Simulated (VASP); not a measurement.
# Infrared spectrum of MgTe from first principles

MgTe, hexagonal, space group P6₃mc (No. 186), a = 4.509 Å and c = 7.332 Å. Zone-centre modes computed with LDA in VASP (10 × 10 × 6 k-points), at the computed lattice constants. Each line is drawn with a width of 8 cm⁻¹, chosen for the plot; the lines are those of transverse modes, and the longitudinal ones of polar modes lie higher.

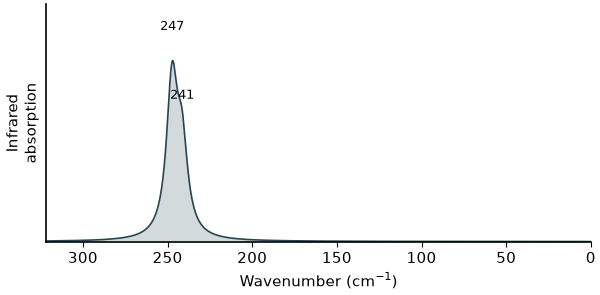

## Exercises

1. At which wavenumber is the strongest infrared line?
2. How many lines does the infrared spectrum show, counting those above 3 % of the strongest?

## Answers

1. 247.3 cm⁻¹.
2. Two, although there are 9 optical modes at the zone centre.

| frequency (cm⁻¹) | modes | infrared (strongest = 100) |
| --- | --- | --- |
| 36.2 | 2 | 0 |
| 116.9 | 1 | 0 |
| 241.4 | 1 | 55 |
| 243.1 | 2 | 0 |
| 247.3 | 2 | 100 |
| 269.3 | 1 | 0 |

Measured cost: 23 min on 8 MPI ranks of AMD EPYC 7571, shared host (VASP, DFPT phonons and dielectric response, LDA, MgTe, 4 atoms, k-mesh 10×10×6, cutoff 500 eV).
